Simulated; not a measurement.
## Single-point calculation, with input and output: Ni3Se2 (charge +0.5)

Ni3Se2 (R32, 5 atoms in the cell, total charge +0.5), computed with DFT PBE, scalar-relativistic, plane waves, PAW, spin-polarised.

The structure derives from an entry of the Crystallography Open Database. Figures and captions count atoms from 1; the log counts them from 0 in places.

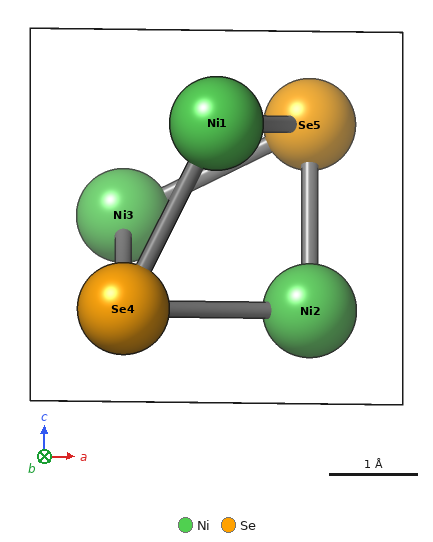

*The structure as given in the input (ball-and-stick view of the cell of the calculation, along the b axis; atoms are numbered from 1 in the order of the input).*

**Input**
```yaml
crystal:
  lattice:
    - [3.015090797, 1.7407634833, 2.4200351199]
    - [-3.015090797, 1.7407634833, 2.4200351199]
    - [0.0, -3.4815269665, 2.4200351199]
  atoms:
    - { symbol: Ni, position: [0.5, 0.25, 0.75] }
    - { symbol: Ni, position: [0.75, 0.5, 0.25] }
    - { symbol: Ni, position: [0.25, 0.75, 0.5] }
    - { symbol: Se, position: [0.25, 0.25, 0.25] }
    - { symbol: Se, position: [0.75, 0.75, 0.75] }
magnetization:
  spin_polarized: true
total_charge: 0.5
basis:
  ecutwfc: 500
  fft_grid_basis: typed
kpoints:
  mp_grid: { grid: [6, 6, 6] }
hamiltonian:
  xc: pbe
scf:
  occupations: { method: gaussian, width: 0.05 }
output:
  forces: true
  stress: true
  eigenvalues: true
  bader: true
  write_density: true
  volumetric_format: npy
  populations: true
```

Run on 2 threads of AMD EPYC (Zen 3), 64 GiB of memory available, shared host.

Launched with:
```bash
dft run input.yaml --threads 2 --pin off --max-ram 4096MiB --backend cpu --events-out ev --progress --plain --runs-dir out
```

**The program's output**
```
Engine: dft, x86_64-unknown-linux-gnu
Pseudopotentials: kind: paw
Pseudopotential: Ni, paw, valence charge 18, recommended cutoff 420 eV (normal), Ni.paw
Pseudopotential: Se, paw, valence charge 16, recommended cutoff 420 eV (normal), Se.paw
Functional definition: PBE
  parameter kappa = 0.804
  parameter beta = 0.06672455060314922
  exchange = pbe_x(kappa = kappa, mu = beta*pi^2/3)
  correlation = pbe_c(beta = beta)
Crystal: 5 atoms, lattice volume = 76.210 Å³
Basis set: ecut = 500 eV, 1929 PW (Γ), exchange–correlation on 64×64×64 points (8 copies of the dense FFT grid, shifted against one another)
Bands: 52, of which v1, the nominal top of the filled ones, is band 43 counted from 1 (42 counted from 0)
Symmetry: 6 space group operations
Space group: R32 (ITA 155), of the structure as read, at distance tolerance 4.2e-5 Å
k-points: 32 of 216 (time reversal used)
Non-local potential: Ni, projectors of the file, l = 0: 3, l = 1: 2, l = 2: 3, l = 3: 1
Non-local potential: Se, projectors of the file, l = 0: 2, l = 1: 2, l = 2: 3, l = 3: 1
PAW form: soft (Blöchl's): semilocal exchange-correlation on the pseudo side does not see the compensation charge
PAW one-centre angular grid: Ni, 590 points (default); XC on 64 Gauss nodes
PAW one-centre angular grid: Se, 590 points (default); XC on 64 Gauss nodes
Initial density: superposition of atomic densities (chi_scale 0.1, normalization cell, long waves kept (reshape's long-wave potential 0.00 eV rms))
Initial wavefunctions: pseudopotential atomic-orbital guess
Functional: x = pbe(κ = 0.804, μ = 0.2195149727645171), c = pbe(β = 0.06672455060314922)
SCF iter   1: F=—  HF=-28484.014807 eV  |F-HF|=—  |Δ(HF+E_count)|=         —  Δρ=2.04e-1 (↑2.04e-1 ↓2.04e-1)  dr2=1.05e2  dr2_m=0.00e0  M=0.000 μB ∫|m|=0.000 μB  β_m=0.30  ethr=3.10e-3  ⟨swp⟩=6.0  Hψ=5574  notcnv=0
preconditioner: auto → Kerker (q_TF=auto, 2.781 Å⁻¹)  [metal: Δε(μ)=0.006 eV  Ē_g=11.148 eV  σ=0.050 eV  W_gap=0.07  n_scr=26 (ndim 8)  ℏωp=27.4 eV  f_vac=0.004  D(μ)=5.15/eV (n_scr^D=56)]
spin=Collinear: Kerker preconditioning applied to the charge; magnetization (m = ρ↑ − ρ↓) channel mixes plain (no charge-response kernel on spin).
SCF iter   2: F=—  HF=-28468.334345 eV  |F-HF|=—  |Δ(HF+E_count)|=    1.57e1  Δρ=3.44e-2 (↑3.44e-2 ↓3.44e-2)  dr2=6.11e0  dr2_m=0.00e0  M=0.000 μB ∫|m|=0.000 μB  β_m=0.31  ethr=3.10e-3  ⟨swp⟩=4.0  Hψ=4313  notcnv=0  defer=88
SCF iter   3: F=—  HF=-28466.587530 eV  |F-HF|=—  |Δ(HF+E_count)|=    1.75e0  Δρ=2.69e-2 (↑2.69e-2 ↓2.69e-2)  dr2=4.34e0  dr2_m=0.00e0  M=0.000 μB ∫|m|=0.000 μB  β_m=0.48  ethr=3.10e-3  ⟨swp⟩=2.9  Hψ=2591  notcnv=0  defer=88
SCF iter   4: F=—  HF=-28462.381638 eV  |F-HF|=—  |Δ(HF+E_count)|=    4.21e0  Δρ=1.41e-1 (↑8.76e-2 ↓1.41e-1)  dr2=1.81e0  dr2_m=8.94e0  M=4.519 μB ∫|m|=4.554 μB  ethr=3.10e-3  ⟨swp⟩=3.0  Hψ=2668  notcnv=0  defer=88
Mixer restart at iter 4: flushing history
SCF iter   5: F=—  HF=-28464.732981 eV  |F-HF|=—  |Δ(HF+E_count)|=         —  Δρ=8.43e-2 (↑8.43e-2 ↓4.58e-2)  dr2=9.46e-1  dr2_m=2.80e0  M=1.362 μB ∫|m|=1.504 μB  β_m=0.48  ethr=2.12e-3  ⟨swp⟩=4.0  Hψ=5605  notcnv=0  defer=62
SCF iter   6: F=—  HF=-28465.151019 eV  |F-HF|=—  |Δ(HF+E_count)|=   4.18e-1  Δρ=5.04e-2 (↑4.17e-2 ↓5.04e-2)  dr2=2.77e-1  dr2_m=1.46e0  M=0.992 μB ∫|m|=1.117 μB  β_m=0.74  ethr=1.11e-3  ⟨swp⟩=2.8  Hψ=4997  notcnv=0  defer=142
SCF iter   7: F=—  HF=-28465.873450 eV  |F-HF|=—  |Δ(HF+E_count)|=   7.22e-1  Δρ=6.19e-2 (↑6.19e-2 ↓2.49e-2)  dr2=3.25e0  dr2_m=2.76e-1  M=0.548 μB ∫|m|=0.697 μB  β_m=0.70  ethr=3.24e-4  ⟨swp⟩=3.1  Hψ=7084  notcnv=0  defer=176
SCF iter   8: F=—  HF=-28465.418179 eV  |F-HF|=—  |Δ(HF+E_count)|=   4.55e-1  Δρ=9.37e-3 (↑6.26e-3 ↓9.37e-3)  dr2=1.06e-1  dr2_m=5.85e-3  M=0.193 μB ∫|m|=0.251 μB  β_m=0.81  ethr=3.24e-4  ⟨swp⟩=3.0  Hψ=7402  notcnv=0  defer=175
SCF iter   9: F=—  HF=-28465.430665 eV  |F-HF|=—  |Δ(HF+E_count)|=   1.25e-2  Δρ=7.14e-3 (↑3.51e-3 ↓7.14e-3)  dr2=6.41e-2  dr2_m=2.62e-3  M=0.186 μB ∫|m|=0.203 μB  β_m=0.89  ethr=1.25e-4  ⟨swp⟩=2.0  Hψ=3868  notcnv=0  defer=175
SCF iter  10: F=—  HF=-28465.424537 eV  |F-HF|=—  |Δ(HF+E_count)|=   6.13e-3  Δρ=1.66e-3 (↑6.46e-4 ↓1.66e-3)  dr2=1.63e-3  dr2_m=7.99e-4  M=0.132 μB ∫|m|=0.136 μB  β_m=0.76  ethr=7.50e-5  ⟨swp⟩=2.2  Hψ=4437  notcnv=0  defer=175
SCF iter  11: F=—  HF=-28465.424495 eV  |F-HF|=—  |Δ(HF+E_count)|=   4.18e-5  Δρ=1.17e-3 (↑1.17e-3 ↓3.20e-4)  dr2=5.93e-4  dr2_m=3.02e-4  M=0.099 μB ∫|m|=0.102 μB  β_m=0.88  ethr=1.91e-6  ⟨swp⟩=2.0  Hψ=5355  notcnv=0  defer=175
SCF iter  12: F=—  HF=-28465.424778 eV  |F-HF|=—  |Δ(HF+E_count)|=   2.83e-4  Δρ=5.74e-4 (↑5.74e-4 ↓2.25e-4)  dr2=1.25e-4  dr2_m=9.78e-5  M=0.064 μB ∫|m|=0.066 μB  β_m=0.89  ethr=6.94e-7  ⟨swp⟩=2.3  Hψ=5100  notcnv=0  defer=175
SCF iter  13: F=—  HF=-28465.424840 eV  |F-HF|=—  |Δ(HF+E_count)|=   6.17e-5  Δρ=2.49e-4 (↑2.49e-4 ↓2.34e-4)  dr2=6.79e-6  dr2_m=3.97e-5  M=0.041 μB ∫|m|=0.042 μB  β_m=0.94  ethr=1.46e-7  ⟨swp⟩=2.4  Hψ=5166  notcnv=0  defer=175
SCF iter  14: F=—  HF=-28465.424868 eV  |F-HF|=—  |Δ(HF+E_count)|=   2.88e-5  Δρ=2.07e-4 (↑2.07e-4 ↓6.45e-5)  dr2=1.80e-5  dr2_m=1.19e-5  M=0.022 μB ∫|m|=0.023 μB  β_m=0.97  ethr=7.94e-9  ⟨swp⟩=2.0  Hψ=5648  notcnv=0  defer=175
Mixer restart at iter 14: flushing history
SCF iter  15: F=—  HF=-28465.424879 eV  |F-HF|=—  |Δ(HF+E_count)|=         —  Δρ=3.54e-5 (↑3.54e-5 ↓3.54e-5)  dr2=3.61e-6  dr2_m=1.36e-15  M=0.000 μB ∫|m|=0.000 μB  β_m=0.97  ethr=7.94e-9  ⟨swp⟩=4.8  Hψ=9924  notcnv=0  defer=166
SCF iter  16: F=—  HF=-28465.424883 eV  |F-HF|=—  |Δ(HF+E_count)|=   3.84e-6  Δρ=1.10e-4 (↑1.10e-4 ↓1.10e-4)  dr2=2.23e-5  dr2_m=2.07e-15  M=0.000 μB ∫|m|=0.000 μB  β_m=0.97  ethr=4.22e-9  ⟨swp⟩=2.0  Hψ=6588  notcnv=0  defer=166
SCF iter  17: F=—  HF=-28465.424880 eV  |F-HF|=—  |Δ(HF+E_count)|=   3.36e-6  Δρ=1.61e-5 (↑1.61e-5 ↓1.61e-5)  dr2=8.87e-7  dr2_m=4.36e-15  M=0.000 μB ∫|m|=0.000 μB  β_m=0.99  ethr=4.22e-9  ⟨swp⟩=2.0  Hψ=5898  notcnv=0  defer=166
SCF iter  18: F=—  HF=-28465.424880 eV  |F-HF|=—  |Δ(HF+E_count)|=   1.53e-7  Δρ=8.62e-6 (↑8.62e-6 ↓8.62e-6)  dr2=1.78e-7  dr2_m=7.62e-15  M=0.000 μB ∫|m|=0.000 μB  β_m=0.90  ethr=1.04e-9  ⟨swp⟩=2.0  Hψ=4326  notcnv=0  defer=166
SCF iter  19: F=—  HF=-28465.424880 eV  |F-HF|=—  |Δ(HF+E_count)|=   1.69e-8  Δρ=7.76e-6 (↑7.76e-6 ↓7.76e-6)  dr2=1.40e-7  dr2_m=2.78e-15  M=0.000 μB ∫|m|=0.000 μB  β_m=0.95  ethr=1.17e-10  ⟨swp⟩=8.6  Hψ=14468  notcnv=0
SCF iter  20: F=-28465.424880 eV  HF=-28465.424880 eV  |F-HF|=1.63e-9  |Δ(HF+E_count)|=   1.80e-8  Δρ=4.46e-7 (↑4.46e-7 ↓4.46e-7)  dr2=4.90e-10  dr2_m=1.01e-16  M=0.000 μB ∫|m|=0.000 μB  ethr=1.17e-10  ⟨swp⟩=2.9  Hψ=11178  notcnv=0
SCF 1 converged in 20 iterations: F = -28465.424880 eV  dr2 = 4.90e-10
  greatest PAW one-centre occupation: 1.001 electrons in one spin orbital (limit 2), on the Ni atom at site 2 (counted from 0), in its partial waves of l = 1
```

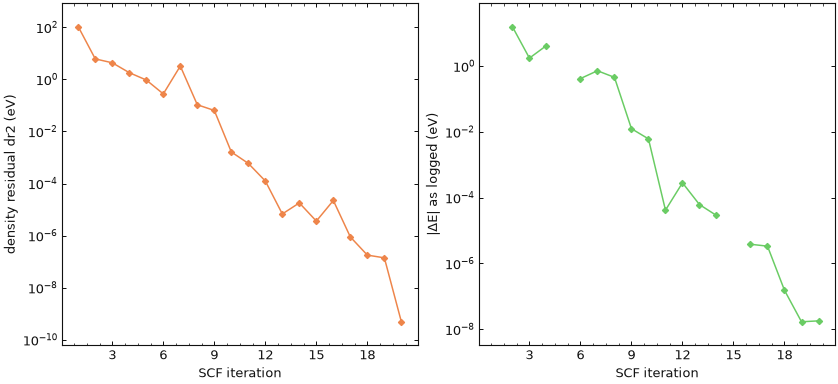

*Convergence of the self-consistent field: density residual dr2 and size of the energy change against the SCF iteration.*

The residual falls unevenly and jumps up by a factor of two or more 3 times on the way down.

```
SCF converged after 20 iterations
Magnetization: 0.0000 μB (42.7500 up, 42.7500 down)
Absolute magnetization: 0.0000 μB (∫|ρ↑−ρ↓|, with the PAW one-centre terms)
Spin contamination: 0.0000 ħ² per cell (⟨S²⟩ above its minimum at these occupations)
Per-site moments (μB) at R_I (Å): [(5.536419987932599e-9, 0.9732739502482407), (5.536420009364012e-9, 0.9732739502482406), (5.5364202634483345e-9, 0.9732739502482409), (6.266084065622319e-10, 0.9732739502482406), (6.266081004256017e-10, 0.9732739502482409)]
Free energy (F): -28465.424880 eV
Harris-Foulkes:  -28465.424880 eV  (|F-HF|=1.63e-9)
Internal energy: -28465.418243 eV  (E = F + TS)
E sigma→0 (E₀):  -28465.421561 eV
Entropy (-TS):   -0.006637 eV (-1.327 meV/atom)
Fermi energy:    13.461013 eV
--- Per-component energies (eV) ---
  E_band       = -1727.399915
  E_kinetic    = 1081.417073
  E_local      = -16993.884487  (includes V_loc(G=0)·N_el)
  E_nonlocal   = 732.260210
  E_hartree    = 7568.215020
  E_xc         = -456.881926
  E_vxc        = -516.972483  (∫ρ·V_xc dr)
  E_paw        = -8727.351461  (= ΣΔE_a)
  E_vpaw       = -1166.648943  (= ΣTr[D̂ρ^β])
  E_aug_tail   = 0.000278  (compensation charges beyond the density's cutoff)
  E_ewald      = -11669.192950
  E_smearing   = -0.006637  (= −TS)
  E_closure    = -0.000000  (closes the sum)
  E_deformation_potential = 10.256257  (in the stress; not in F)
  Σ components = -28465.424880   (vs F -28465.424880, Δ=0.00e0)
--- Forces (eV/Å), atoms counted from 1 ---
  atom   1  Ni     0.03713360    -0.06431728     0.00000000
  atom   2  Ni     0.03713360     0.06431728    -0.00000000
  atom   3  Ni    -0.07426720     0.00000000     0.00000000
  atom   4  Se     0.00000000    -0.00000000    -0.51380330
  atom   5  Se    -0.00000000     0.00000000     0.51380330
  max |Σ_I F_I| component: 1.17e-16 eV/Å
--- Stress (GPa, compression-positive) ---
        2.787902      -0.000000      -0.000000
       -0.000000       2.787902       0.000000
       -0.000000       0.000000       4.929696
  P = ⅓ Tr σ = 3.5018 GPa (35.018 kbar)
--- Band table (eV; the first three rows and the last of 64) ---
  k-point 0 ↑: bands = ["-89.5410", "-89.5309", "-89.5309", "-50.0933", "-50.0933", "-50.0524", "-50.0381", "-50.0064", "-50.0064", "-49.7324", "-49.7324", "-49.7159", "-34.9754", "-34.9743", "-34.9738", "-34.9738", "-34.9734", "-34.9734", "-34.9654", "-34.9654", "-34.9647", "-34.9647", "-1.6248", "0.1334", "8.2513", "8.3205", "8.3205", "9.3115", "9.3115", "9.7165", "10.6322", "11.5753", "11.5753", "11.7521", "11.8250", "11.8250", "12.1010", "12.1010", "12.5928", "12.7039", "12.7039", "13.0257", "15.0621", "15.0621", "15.3747", "15.5159", "15.6988", "15.6988", "21.3743", "21.4681", "21.4681", "22.4821"]
  k-point 1 ↑: bands = ["-89.5406", "-89.5323", "-89.5300", "-50.1023", "-50.0822", "-50.0531", "-50.0392", "-50.0071", "-50.0063", "-49.7328", "-49.7317", "-49.7161", "-34.9754", "-34.9744", "-34.9738", "-34.9738", "-34.9735", "-34.9734", "-34.9654", "-34.9653", "-34.9648", "-34.9648", "-1.4947", "0.0539", "8.0384", "8.3532", "8.4409", "9.0011", "9.3913", "9.5994", "10.6869", "11.4263", "11.5178", "11.7020", "11.8374", "11.9145", "12.1411", "12.2266", "12.5641", "12.5780", "12.7042", "13.1148", "14.2321", "14.9646", "15.0964", "15.8528", "16.3782", "16.9127", "20.8524", "21.0927", "21.6558", "21.9400"]
  k-point 2 ↑: bands = ["-89.5396", "-89.5338", "-89.5295", "-50.1082", "-50.0707", "-50.0552", "-50.0420", "-50.0077", "-50.0067", "-49.7330", "-49.7307", "-49.7166", "-34.9753", "-34.9747", "-34.9737", "-34.9737", "-34.9735", "-34.9734", "-34.9653", "-34.9652", "-34.9650", "-34.9649", "-1.1444", "-0.2001", "7.7028", "8.3665", "8.5908", "8.6251", "9.4046", "9.4880", "10.7796", "11.2821", "11.4603", "11.6932", "11.8675", "11.9842", "12.2269", "12.3474", "12.4730", "12.5754", "12.7063", "12.9453", "13.6247", "14.6381", "14.6738", "16.5152", "17.9983", "18.2965", "19.7187", "21.0559", "21.4611", "22.5564"]
  k-point 31 ↓: bands = ["-89.5347", "-89.5347", "-89.5336", "-50.1132", "-50.0546", "-50.0546", "-50.0496", "-50.0101", "-50.0101", "-49.7298", "-49.7298", "-49.7194", "-34.9753", "-34.9751", "-34.9736", "-34.9736", "-34.9734", "-34.9734", "-34.9654", "-34.9654", "-34.9652", "-34.9652", "-0.2250", "-0.2077", "7.4305", "7.7756", "7.7756", "8.5562", "8.5562", "8.9015", "11.0497", "11.0497", "11.3541", "11.7154", "11.7154", "11.9017", "12.0222", "12.0222", "12.3635", "12.3635", "12.5540", "12.8988", "12.8988", "13.0386", "13.2208", "20.9208", "20.9208", "21.2841", "21.8866", "21.9621", "21.9621", "24.5528"]
--- Löwdin populations: 5 sites ---
  site symbol       q [e]    m [muB]
     0     Ni     17.4899     0.0000
     1     Ni     17.4899     0.0000
     2     Ni     17.4899     0.0000
     3     Se     16.1742     0.0000
     4     Se     16.1742     0.0000
  spilling = 0.007976 (of n_electrons = 85.500000)
--- Bader charges: 5 sites ---
  site symbol  charge [e]  shift [e]    m [muB]
     0     Ni      0.3313     0.0030     0.0000
     1     Ni      0.3313     0.0030     0.0000
     2     Ni      0.3313     0.0030     0.0000
     3     Se     -0.2469     0.0044     0.0000
     4     Se     -0.2469     0.0044     0.0000
  estimated error of the sums over rays = 4.3e-4 e
```

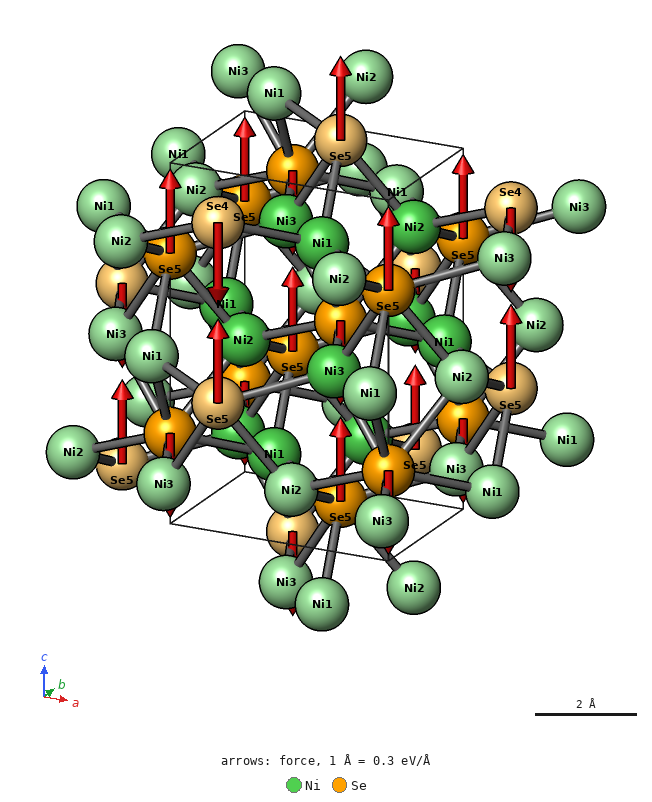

*Forces on the atoms as red arrows (ball-and-stick view of the cell 3 times as large as that of the calculation, set on its symmetry axes, seen slightly off an axis; neighbours outside the cell are drawn fainter; atoms are numbered from 1 in the order of the input).*

The largest act on Se4, Se5 (0.51 eV/Å). The geometry is not a stationary point of this energy.

**Results in brief**

| quantity | value |
| --- | --- |
| outcome | converged |
| space group (tolerance 0.01 Å) | R32 (155) |
| electrons treated | 85.500 |
| free energy | −28465.4249 eV |
| Fermi energy | 13.461 eV |
| gap on the k-point mesh | none (metallic) |
| net moment of the cell | 0.00 μB |
| integrated absolute moment | 0.00 μB |
| pressure | 3.50 GPa |
| largest force (length of the vector) | 0.514 eV/Å |
| wall time | 72 s (CPU time 2.3 min) |
| peak memory | 0.55 GiB |

Warnings of the run: spin is on but no starting moments are given.
